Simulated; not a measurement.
# LaGe3Ir: elastic constants, part 2 of 4

Aim: for LaGe3Ir, relax the cell, tighten the relaxation for response calculations and get the elastic tensor.

DFT LDA, scalar-relativistic, plane waves, PAW. Earlier steps stand in the parts before.

### Step 3. The relaxation

input.yaml reads:

```yaml
crystal:
  lattice:
    - [-2.2236166581, 2.2236166581, 5.0517630417]
    - [2.2236166581, -2.2236166581, 5.0517630417]
    - [2.2236166581, 2.2236166581, -5.0517630417]
  atoms:
    - { symbol: La, position: [0.57852601, 0.57852601, 0.0] }
    - { symbol: Ge, position: [0.34262793, 0.84262793, 0.5] }
    - { symbol: Ge, position: [0.84262793, 0.34262793, 0.5] }
    - { symbol: Ge, position: [0.00048547, 0.00048547, 0.0] }
    - { symbol: Ir, position: [0.23877015, 0.23877015, 0.0] }
basis:
  ecutwfc: 420
kpoints:
  mp_grid: { grid: [12, 12, 12] }
hamiltonian:
  xc: lda
scf:
  occupations: { method: gaussian, width: 0.1 }
output:
  forces: true
  stress: true
  eigenvalues: true
relax:
  adjacent_minimum: "off"
  f_tol: 0.005
  max_steps: 80
  cell: { stress_tol: 0.05 }
```

Command:

```console
> dft run input.yaml --threads 2 --pin off --max-ram 5120MiB --backend cpu --events-out ev --progress --plain --runs-dir out
```

Standard output:

```text
Warning: RAYON_NUM_THREADS=2 ignored (pool sized by the plan → 2); use --threads N
Engine: dft, x86_64-unknown-linux-gnu
Pseudopotentials: kind: paw
Pseudopotential: La, paw, valence charge 11, recommended cutoff 420 eV (normal), La.paw
Pseudopotential: Ge, paw, valence charge 14, recommended cutoff 420 eV (normal), Ge.paw
Pseudopotential: Ir, paw, valence charge 17, recommended cutoff 420 eV (normal), Ir.paw
Functional definition: SPW92
  exchange = slater_x
  correlation = pw_c
Crystal: 5 atoms, lattice volume = 99.913 Å³
Basis set: ecut = 420 eV, 1977 PW (Γ)
Bands: 42, of which v1, the nominal top of the filled ones, is band 35 counted from 1 (34 counted from 0)
Symmetry: 8 space group operations
Space group: I4mm (ITA 107), of the structure as read, at distance tolerance 4.6e-5 Å
k-points: 163 of 1728 (time reversal used)
Non-local potential: La, projectors of the file, l = 0: 3, l = 1: 2, l = 2: 2, l = 3: 3
Non-local potential: Ge, projectors of the file, l = 0: 2, l = 1: 2, l = 2: 3, l = 3: 1
Non-local potential: Ir, projectors of the file, l = 0: 3, l = 1: 2, l = 2: 2, l = 3: 1
PAW form: soft (Blöchl's): semilocal exchange-correlation on the pseudo side does not see the compensation charge
PAW frozen core: La, regenerated for the run's functional, and the local potential with it (the file was generated under x = pbe(κ = 0.804, μ = 0.2195149727645171), c = pbe(β = 0.06672455060314922))
PAW frozen core: Ge, regenerated for the run's functional, and the local potential with it (the file was generated under x = pbe(κ = 0.804, μ = 0.2195149727645171), c = pbe(β = 0.06672455060314922))
PAW frozen core: Ir, regenerated for the run's functional, and the local potential with it (the file was generated under x = pbe(κ = 0.804, μ = 0.2195149727645171), c = pbe(β = 0.06672455060314922))
PAW one-centre angular grid: La, 590 points (default); XC on 64 Gauss nodes
PAW one-centre angular grid: Ge, 590 points (default); XC on 64 Gauss nodes
PAW one-centre angular grid: Ir, 590 points (default); XC on 64 Gauss nodes
Initial density: superposition of atomic densities (neutral atoms: chi_scale 0, normalization atom), corrected by the library's trained network
Initial wavefunctions: pseudopotential atomic-orbital guess
Functional: x = slater, c = lda
SCF iter   1: F=—  HF=-30390.492758 eV  |F-HF|=—  |Δ(HF+E_count)|=         —  Δρ=6.10e-3  dr2=2.16e-2  ethr=1.77e-3  ⟨swp⟩=5.4  Hψ=22166  notcnv=0
preconditioner: auto → Kerker (q_TF=auto, 2.571 Å⁻¹)  [metal: Δε(μ)=0.001 eV  Ē_g=17.279 eV  σ=0.100 eV  W_gap=0.01  n_scr=32 (ndim 8)  ℏωp=28.8 eV  f_vac=0.000  D(μ)=1.59/eV (n_scr^D=10)]
SCF iter   2: F=—  HF=-30390.488544 eV  |F-HF|=—  |Δ(HF+E_count)|=   4.21e-3  Δρ=3.32e-3  dr2=8.34e-3  ethr=3.08e-5  ⟨swp⟩=2.0  Hψ=14672  notcnv=0  defer=320
SCF iter   3: F=—  HF=-30390.486858 eV  |F-HF|=—  |Δ(HF+E_count)|=   1.69e-3  Δρ=1.15e-3  dr2=1.54e-3  ethr=1.19e-5  ⟨swp⟩=3.0  Hψ=12494  notcnv=0  defer=320
SCF iter   4: F=—  HF=-30390.486319 eV  |F-HF|=—  |Δ(HF+E_count)|=   5.39e-4  Δρ=3.30e-4  dr2=1.30e-4  ethr=2.20e-6  ⟨swp⟩=2.0  Hψ=11615  notcnv=0  defer=320
SCF iter   5: F=—  HF=-30390.486283 eV  |F-HF|=—  |Δ(HF+E_count)|=   3.63e-5  Δρ=1.07e-4  dr2=1.56e-5  ethr=1.85e-7  ⟨swp⟩=2.0  Hψ=11897  notcnv=0  defer=320
SCF iter   6: F=—  HF=-30390.486283 eV  |F-HF|=—  |Δ(HF+E_count)|=   1.92e-7  Δρ=4.28e-5  dr2=2.71e-6  ethr=2.23e-8  ⟨swp⟩=2.0  Hψ=11710  notcnv=0  defer=320
SCF iter   7: F=—  HF=-30390.486282 eV  |F-HF|=—  |Δ(HF+E_count)|=   5.16e-7  Δρ=1.52e-5  dr2=4.03e-7  ethr=3.87e-9  ⟨swp⟩=2.0  Hψ=11533  notcnv=0  defer=320
SCF iter   8: F=-30390.486282 eV  HF=-30390.486282 eV  |F-HF|=1.39e-8  |Δ(HF+E_count)|=   8.78e-8  Δρ=3.36e-6  dr2=1.94e-8  ethr=1.43e-10  ⟨swp⟩=10.6  Hψ=30048  notcnv=0
SCF 1 converged in 8 iterations: F = -30390.486282 eV  dr2 = 1.94e-8
relax step   1: F+E_penalty+E_count = -30390.48628224 eV  Δ(F+E_penalty+E_count) = +0.000e0 eV  max|allowed force component| = 1.204e-1 eV/Å  Δτ_max = 0.0000 Å  P = -4.954 GPa  Ω = 99.913 Å³  (8 SCF iters, dr2 threshold 1.00e-7 eV, accepted)
Crystal: 5 atoms, lattice volume = 93.287 Å³
Basis set: ecut = 420 eV, 1817 PW (Γ)
Initial density: handed on by an earlier stage of this run
Initial wavefunctions: those handed on with the density
iter 1 solved again at ethr=7.98e-5 eV; its pass at ethr=3.10e-3 eV (dr2=5.59e-2 eV) is discarded
SCF iter   1: F=—  HF=-30390.540644 eV  |F-HF|=—  |Δ(HF+E_count)|=         —  Δρ=5.02e-3  dr2=5.71e-2  ethr=7.98e-5  ⟨swp⟩=2.0  Hψ=33317  notcnv=0
preconditioner: auto → Kerker (q_TF=auto, 2.601 Å⁻¹)  [metal: Δε(μ)=0.004 eV  Ē_g=17.475 eV  σ=0.100 eV  W_gap=0.02  n_scr=32 (ndim 8)  ℏωp=29.8 eV  f_vac=0.000  D(μ)=1.53/eV (n_scr^D=10)]
SCF iter   2: F=—  HF=-30390.532011 eV  |F-HF|=—  |Δ(HF+E_count)|=   8.63e-3  Δρ=2.18e-3  dr2=1.04e-2  ethr=7.98e-5  ⟨swp⟩=2.1  Hψ=9404  notcnv=0
SCF iter   3: F=—  HF=-30390.530079 eV  |F-HF|=—  |Δ(HF+E_count)|=   1.93e-3  Δρ=1.15e-3  dr2=3.44e-3  ethr=1.48e-5  ⟨swp⟩=2.0  Hψ=10975  notcnv=0
SCF iter   4: F=—  HF=-30390.529150 eV  |F-HF|=—  |Δ(HF+E_count)|=   9.29e-4  Δρ=2.32e-4  dr2=1.06e-4  ethr=4.91e-6  ⟨swp⟩=2.0  Hψ=9521  notcnv=0
SCF iter   5: F=—  HF=-30390.529139 eV  |F-HF|=—  |Δ(HF+E_count)|=   1.12e-5  Δρ=1.03e-4  dr2=1.45e-5  ethr=1.52e-7  ⟨swp⟩=2.0  Hψ=11994  notcnv=0
SCF iter   6: F=—  HF=-30390.529134 eV  |F-HF|=—  |Δ(HF+E_count)|=   4.31e-6  Δρ=4.53e-5  dr2=2.20e-6  ethr=2.08e-8  ⟨swp⟩=2.0  Hψ=11870  notcnv=0
SCF iter   7: F=-30390.529132 eV  HF=-30390.529133 eV  |F-HF|=1.57e-7  |Δ(HF+E_count)|=   1.75e-6  Δρ=1.53e-5  dr2=3.31e-7  ethr=7.14e-10  ⟨swp⟩=7.2  Hψ=33326  notcnv=0
SCF 2 converged in 7 iterations: F = -30390.529132 eV  dr2 = 3.31e-7
relax step   2: F+E_penalty+E_count = -30390.52913234 eV  Δ(F+E_penalty+E_count) = -4.285e-2 eV  max|allowed force component| = 9.859e-2 eV/Å  Δτ_max = 0.0125 Å  P = +3.406 GPa  Ω = 93.287 Å³  energy of the carried Pulay correction = +1.217e-3 eV  (7 SCF iters, dr2 threshold 5.00e-7 eV, accepted)
Crystal: 5 atoms, lattice volume = 95.874 Å³
Basis set: ecut = 420 eV, 1897 PW (Γ)
iter 1 solved again at ethr=1.81e-5 eV; its pass at ethr=3.10e-3 eV (dr2=1.26e-2 eV) is discarded
SCF iter   1: F=—  HF=-30390.556189 eV  |F-HF|=—  |Δ(HF+E_count)|=         —  Δρ=2.23e-3  dr2=1.28e-2  ethr=1.81e-5  ⟨swp⟩=2.0  Hψ=34638  notcnv=0
preconditioner: auto → Kerker (q_TF=auto, 2.589 Å⁻¹)  [metal: Δε(μ)=0.023 eV  Ē_g=17.545 eV  σ=0.100 eV  W_gap=0.13  n_scr=32 (ndim 8)  ℏωp=29.4 eV  f_vac=0.000  D(μ)=1.54/eV (n_scr^D=10)]
SCF iter   2: F=—  HF=-30390.554310 eV  |F-HF|=—  |Δ(HF+E_count)|=   1.88e-3  Δρ=1.01e-3  dr2=2.64e-3  ethr=1.81e-5  ⟨swp⟩=2.0  Hψ=8914  notcnv=0
SCF iter   3: F=—  HF=-30390.553821 eV  |F-HF|=—  |Δ(HF+E_count)|=   4.90e-4  Δρ=5.29e-4  dr2=9.04e-4  ethr=3.76e-6  ⟨swp⟩=2.1  Hψ=9178  notcnv=0
SCF iter   4: F=—  HF=-30390.553573 eV  |F-HF|=—  |Δ(HF+E_count)|=   2.47e-4  Δρ=1.25e-4  dr2=2.89e-5  ethr=1.29e-6  ⟨swp⟩=2.0  Hψ=9971  notcnv=0
SCF iter   5: F=—  HF=-30390.553572 eV  |F-HF|=—  |Δ(HF+E_count)|=   1.29e-6  Δρ=5.49e-5  dr2=4.09e-6  ethr=4.14e-8  ⟨swp⟩=2.0  Hψ=12298  notcnv=0
SCF iter   6: F=—  HF=-30390.553570 eV  |F-HF|=—  |Δ(HF+E_count)|=   1.74e-6  Δρ=2.36e-5  dr2=6.51e-7  ethr=5.84e-9  ⟨swp⟩=2.0  Hψ=11782  notcnv=0
SCF iter   7: F=-30390.553570 eV  HF=-30390.553570 eV  |F-HF|=4.26e-8  |Δ(HF+E_count)|=   3.56e-7  Δρ=7.48e-6  dr2=8.93e-8  ethr=7.14e-10  ⟨swp⟩=6.3  Hψ=29856  notcnv=0
SCF 3 converged in 7 iterations: F = -30390.553570 eV  dr2 = 8.93e-8
relax step   3: F+E_penalty+E_count = -30390.55356996 eV  Δ(F+E_penalty+E_count) = -2.444e-2 eV  max|allowed force component| = 1.520e-2 eV/Å  Δτ_max = 0.0072 Å  P = -0.252 GPa  Ω = 95.874 Å³  energy of the carried Pulay correction = +7.320e-4 eV  (7 SCF iters, dr2 threshold 5.00e-7 eV, accepted)
Crystal: 5 atoms, lattice volume = 95.694 Å³
iter 1 solved again at ethr=1.30e-7 eV; its pass at ethr=3.10e-3 eV (dr2=9.13e-5 eV) is discarded
SCF iter   1: F=—  HF=-30390.553796 eV  |F-HF|=—  |Δ(HF+E_count)|=         —  Δρ=2.00e-4  dr2=9.70e-5  ethr=1.30e-7  ⟨swp⟩=2.0  Hψ=31613  notcnv=0
preconditioner: auto → Kerker (q_TF=auto, 2.590 Å⁻¹)  [metal: Δε(μ)=0.018 eV  Ē_g=17.496 eV  σ=0.100 eV  W_gap=0.10  n_scr=32 (ndim 8)  ℏωp=29.4 eV  f_vac=0.000  D(μ)=1.54/eV (n_scr^D=10)]
SCF iter   2: F=—  HF=-30390.553782 eV  |F-HF|=—  |Δ(HF+E_count)|=   1.45e-5  Δρ=9.33e-5  dr2=2.15e-5  ethr=1.30e-7  ⟨swp⟩=2.0  Hψ=8210  notcnv=0
SCF iter   3: F=—  HF=-30390.553777 eV  |F-HF|=—  |Δ(HF+E_count)|=   4.34e-6  Δρ=4.91e-5  dr2=7.68e-6  ethr=3.07e-8  ⟨swp⟩=2.2  Hψ=8385  notcnv=0
SCF iter   4: F=-30390.553775 eV  HF=-30390.553775 eV  |F-HF|=1.31e-7  |Δ(HF+E_count)|=   2.18e-6  Δρ=1.29e-5  dr2=1.87e-7  ethr=3.29e-10  ⟨swp⟩=5.5  Hψ=33996  notcnv=0
SCF 4 converged in 4 iterations: F = -30390.553775 eV  dr2 = 1.87e-7
relax step   4: F+E_penalty+E_count = -30390.55377495 eV  Δ(F+E_penalty+E_count) = -2.050e-4 eV  max|allowed force component| = 4.383e-3 eV/Å  Δτ_max = 0.0015 Å  P = -0.013 GPa  Ω = 95.694 Å³  energy of the carried Pulay correction = +7.653e-4 eV  (4 SCF iters, dr2 threshold 2.30e-7 eV, accepted)
Initial wavefunctions: pseudopotential atomic-orbital guess (no wavefunctions were taken with the density)
iter 1 solved again at ethr=1.52e-7 eV; its pass at ethr=3.10e-3 eV (dr2=1.06e-4 eV) is discarded
SCF iter   1: F=—  HF=-30390.552931 eV  |F-HF|=—  |Δ(HF+E_count)|=         —  Δρ=4.88e-5  dr2=5.29e-7  ethr=1.52e-7  ⟨swp⟩=3.9  Hψ=42510  notcnv=0
preconditioner: auto → Kerker (q_TF=auto, 2.590 Å⁻¹)  [metal: Δε(μ)=0.018 eV  Ē_g=17.500 eV  σ=0.100 eV  W_gap=0.10  n_scr=32 (ndim 8)  ℏωp=29.4 eV  f_vac=0.000  D(μ)=1.54/eV (n_scr^D=10)]
SCF iter   2: F=—  HF=-30390.552941 eV  |F-HF|=—  |Δ(HF+E_count)|=   9.52e-6  Δρ=3.23e-5  dr2=3.79e-7  ethr=7.55e-10  ⟨swp⟩=2.1  Hψ=12376  notcnv=0
SCF iter   3: F=—  HF=-30390.552941 eV  |F-HF|=—  |Δ(HF+E_count)|=   3.81e-9  Δρ=1.07e-5  dr2=6.98e-8  ethr=5.41e-10  ⟨swp⟩=2.4  Hψ=11503  notcnv=0
SCF iter   4: F=—  HF=-30390.552940 eV  |F-HF|=—  |Δ(HF+E_count)|=   3.54e-8  Δρ=2.45e-6  dr2=9.40e-9  ethr=9.98e-11  ⟨swp⟩=2.0  Hψ=12454  notcnv=0
SCF iter   5: F=—  HF=-30390.552940 eV  |F-HF|=—  |Δ(HF+E_count)|=  4.37e-10  Δρ=1.20e-6  dr2=3.59e-9  ethr=1.34e-11  ⟨swp⟩=2.7  Hψ=12271  notcnv=0
SCF iter   6: F=—  HF=-30390.552940 eV  |F-HF|=—  |Δ(HF+E_count)|=  6.33e-10  Δρ=3.87e-7  dr2=2.69e-10  ethr=5.12e-12  ⟨swp⟩=2.9  Hψ=12545  notcnv=0
SCF iter   7: F=-30390.552940 eV  HF=-30390.552940 eV  |F-HF|=1.46e-11  |Δ(HF+E_count)|=  5.09e-11  Δρ=9.31e-8  dr2=1.23e-11  ethr=1.00e-12  ⟨swp⟩=4.0  Hψ=27920  notcnv=0
SCF 5 converged in 7 iterations: F = -30390.552940 eV  dr2 = 1.23e-11
relax step   5: F+E_penalty+E_count = -30390.55294048 eV  Δ(F+E_penalty+E_count) = +8.345e-4 eV  max|allowed force component| = 4.896e-3 eV/Å  Δτ_max = 0.0000 Å  P = -0.007 GPa  Ω = 95.694 Å³  stress off target by 1.23e-2 GPa  SCF on the basis re-selected at this cell (its energy is not comparable with the rows above)  (7 SCF iters)
basis re-selected at this cell: Δ(F+E_penalty+E_count) = +8.345e-4 eV, ΔP = +0.006 GPa vs the last step (what re-selecting the basis moved, of the pressure what is left beyond the Pulay correction that the steps carried, after the strain that the cell walked since its last selection, with what the two solves' SCF thresholds leave and, on support functions, any second-order correction that the steps lacked; it is no measure of the basis error at this ecutwfc). This SCF's stress stands 1.23e-2 GPa from its target on what of the cell is left free (relax.cell.stress_tol is 5.00e-2 GPa) and its largest allowed force component is 4.90e-3 eV/Å (relax.f_tol is 5.00e-3 eV/Å): within both
SCF converged after 7 iterations
Free energy (F): -30390.552940 eV
Harris-Foulkes:  -30390.552940 eV  (|F-HF|=1.46e-11)
Internal energy: -30390.545227 eV  (E = F + TS)
E sigma→0 (E₀):  -30390.549084 eV
Entropy (-TS):   -0.007714 eV (-1.543 meV/atom)
Fermi energy:    14.556612 eV
--- Per-component energies (eV) ---
  E_band       = -475.310880
  E_kinetic    = 1158.528426
  E_local      = -8861.796670  (includes V_loc(G=0)·N_el)
  E_nonlocal   = 1444.676733
  E_hartree    = 3843.917906
  E_xc         = -635.170845
  E_vxc        = -648.894640  (∫ρ·V_xc dr)
  E_paw        = -20021.378552  (= ΣΔE_a)
  E_vpaw       = -1255.661299  (= ΣTr[D̂ρ^β])
  E_aug_tail   = 0.000830  (compensation charges beyond the density's cutoff)
  E_ewald      = -7325.782353
  E_core_change = 6.459297  (= ΣΔE_core)
  E_smearing   = -0.007714  (= −TS)
  E_closure    = -0.000000  (closes the sum)
  Σ components = -30390.552940   (vs F -30390.552940, Δ=0.00e0)
--- Forces (eV/Å), atoms counted from 1 ---
  atom   1  La     0.00000000     0.00000000     0.00489590
  atom   2  Ge     0.00000000    -0.00000000    -0.00107075
  atom   3  Ge    -0.00000000     0.00000000    -0.00107075
  atom   4  Ge    -0.00000000     0.00000000    -0.00192304
  atom   5  Ir    -0.00000000     0.00000000    -0.00083376
  max |Σ_I F_I| component: 2.39e-6 eV/Å
--- Stress (GPa, compression-positive) ---
       -0.012279       0.000000      -0.000000
        0.000000      -0.012279      -0.000000
       -0.000000      -0.000000       0.004177
  P = ⅓ Tr σ = -0.0068 GPa (-0.068 kbar)
--- Band table (eV; the first three rows and the last of 163) ---
  k-point 0: bands = ["-77.6504", "-34.5264", "-34.5264", "-34.5027", "-18.1265", "-10.2553", "-10.2443", "-10.2144", "-10.2144", "-10.2105", "-10.1301", "-10.1241", "-10.1106", "-10.1106", "-10.1045", "-10.0353", "-10.0094", "-9.9926", "-9.9733", "-9.9733", "-1.9852", "-1.7889", "-1.7889", "2.1099", "6.9151", "6.9340", "9.4492", "9.4492", "10.4396", "11.1982", "11.6538", "11.8214", "13.0051", "13.0051", "14.5095", "14.5095", "15.8651", "15.9454", "16.4534", "16.4830", "16.4830", "16.6423"]
  k-point 1: bands = ["-77.6504", "-34.5266", "-34.5266", "-34.5027", "-18.1248", "-10.2544", "-10.2404", "-10.2149", "-10.2133", "-10.2116", "-10.1285", "-10.1282", "-10.1134", "-10.1109", "-10.1038", "-10.0349", "-10.0093", "-9.9937", "-9.9735", "-9.9731", "-1.9809", "-1.8190", "-1.8050", "2.2462", "6.7252", "6.9363", "9.2285", "9.5334", "10.6647", "11.4656", "11.5665", "11.7704", "13.0607", "13.1777", "13.7595", "14.3099", "16.0518", "16.1058", "16.4604", "16.4662", "16.4838", "16.6535"]
  k-point 2: bands = ["-77.6504", "-34.5269", "-34.5269", "-34.5025", "-18.1201", "-10.2522", "-10.2294", "-10.2185", "-10.2124", "-10.2107", "-10.1397", "-10.1238", "-10.1206", "-10.1114", "-10.1019", "-10.0341", "-10.0084", "-9.9961", "-9.9745", "-9.9731", "-1.9745", "-1.8840", "-1.8487", "2.6227", "6.3093", "6.8932", "8.9712", "9.7452", "10.8116", "11.2918", "11.7034", "12.0155", "12.7881", "13.1342", "13.5237", "14.1594", "16.0988", "16.3165", "16.4157", "16.4737", "16.5072", "16.6720"]
  k-point 162: bands = ["-77.6504", "-34.5264", "-34.5264", "-34.5028", "-18.1244", "-10.2571", "-10.2439", "-10.2144", "-10.2144", "-10.2101", "-10.1256", "-10.1241", "-10.1105", "-10.1105", "-10.1063", "-10.0356", "-10.0086", "-9.9944", "-9.9730", "-9.9730", "-2.1768", "-1.7986", "-1.7986", "3.0557", "5.5578", "6.7099", "9.9159", "9.9159", "9.9162", "11.7012", "12.0120", "12.0120", "12.2720", "14.3034", "15.3692", "15.3692", "15.5322", "15.8966", "16.4256", "16.4507", "16.5719", "16.5719"]
--- Relaxed structure (4 steps of the walk, 4 accepted, 1 SCFs on fresh bases) ---
  F+E_penalty+E_count = -30390.55294048 eV   max|allowed force component| = 4.896e-3 eV/Å   (the final SCF, on the basis selected at the relaxed cell)
  cell:  # Å, volume = 95.6940 Å³
    - [-2.191665398035416, 2.191665398035416, 4.980538030772269]
    - [2.191665398035416, -2.191665398035416, 4.980538030772269]
    - [2.191665398035416, 2.191665398035416, -4.980538030772269]
  atoms:
    - { symbol: La, position: [0.5791287426649392, 0.5791287426649392, -6.620928823424545e-34] }
    - { symbol: Ge, position: [0.34317405304236637, 0.8431740530423664, 0.5] }
    - { symbol: Ge, position: [0.8431740530423664, 0.34317405304236637, 0.5] }
    - { symbol: Ge, position: [-0.0005341782430774704, -0.0005341782430774704, -8.710998627950704e-34] }
    - { symbol: Ir, position: [0.23809481949340575, 0.23809481949340575, 2.9538344269794603e-34] }
```

It took 6.2 min on 2 threads of Intel Xeon at 2.50GHz (Skylake/Cascade Lake), shared host; peak memory 0.81 GiB.

Step by step:

```csv
step,energy from step 1 (eV/cell),largest force component (eV/Å),pressure (GPa),volume (Å³)
1,0.0000,0.1204,-4.95,99.91
2,-0.0428,0.0986,3.41,93.29
3,-0.0673,0.0152,-0.25,95.87
4,-0.0675,0.0044,-0.01,95.69
5,-0.0667,0.0049,-0.01,95.69
```

Step 1 is the start. Step 5 repeats the geometry before it on a plane-wave basis chosen anew for that cell, so its energy need not be comparable with the rows above.

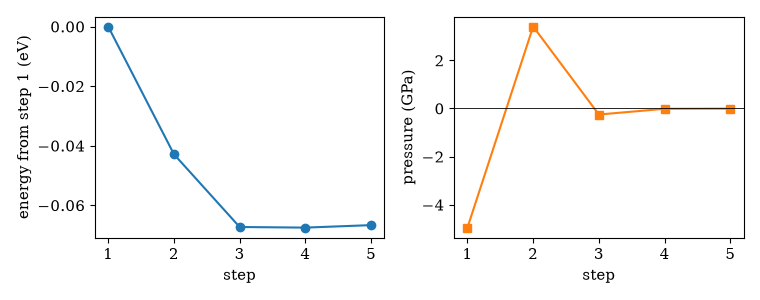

Energy and pressure along the relaxation.

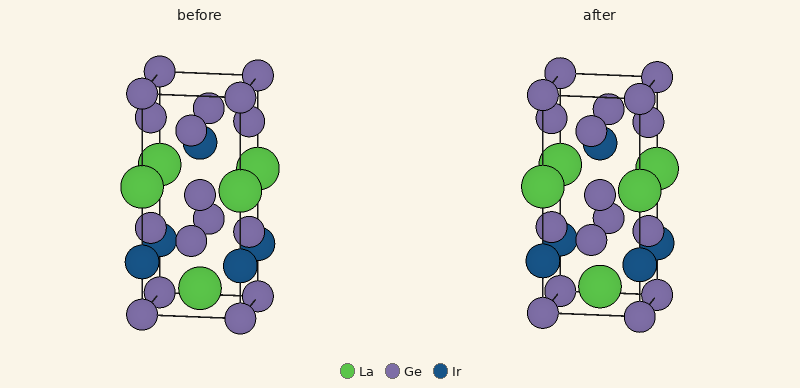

The structure before (left) and after (right) the relaxation, drawn at the same scale. The change is too small to see at this scale.

Lengths and angles in the start's conventional setting:

|  | before | after | change |
| --- | --- | --- | --- |
| a (Å) | 4.447 | 4.383 | -1.4 % |
| b (Å) | 4.447 | 4.383 | -1.4 % |
| c (Å) | 10.104 | 9.961 | -1.4 % |
| volume (Å³/atom) | 19.98 | 19.14 | -4.2 % |
| shortest distance (Å) | 2.408 | 2.377 | -1.3 % |
| space group (0.01 Å) | I4mm | I4mm | same |

Forces and stress were held to the start's 8 operations: a distortion of lower symmetry was not tested.

(Continued in part 3 of 4.)
